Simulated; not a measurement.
# In₂Si₂O₇: crystal structure

In₂Si₂O₇ in the monoclinic space group C2/m; a = 6.651 Å, b = 8.633 Å, c = 4.711 Å and β = 102.8°. Cell and atoms were relaxed with r²SCAN.

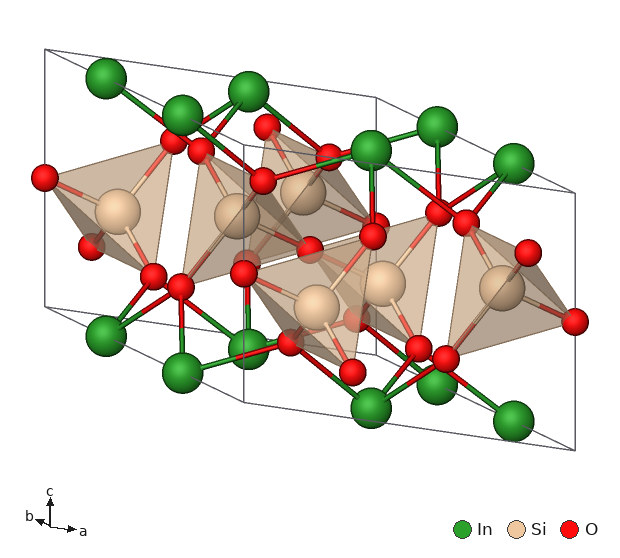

The Si atoms sit inside the shaded polyhedra. The frame is the conventional cell. Atoms beyond the cell are drawn where they complete the neighbours of those inside.

Each In has six O neighbours, four at 2.12–2.15 Å and two at 2.25 Å. Each Si has four O neighbours, 1.61–1.63 Å away, at the corners of a tetrahedron. The SiO₄ tetrahedra share corners with one another. Taken together, the bonds run through the whole crystal in three dimensions.

With 2 formula units in a cell of 263.7 Å³ the density is 5.01 g/cm³. Whether In₂Si₂O₇ takes this structure at room conditions isn't tested here.

Measured cost: 1.9 min on 2 threads of Arm Neoverse V1, shared host (cell relaxation, r2SCAN, In2Si2O7, 11 atoms, k-mesh 6×6×6, cutoff 500 eV).
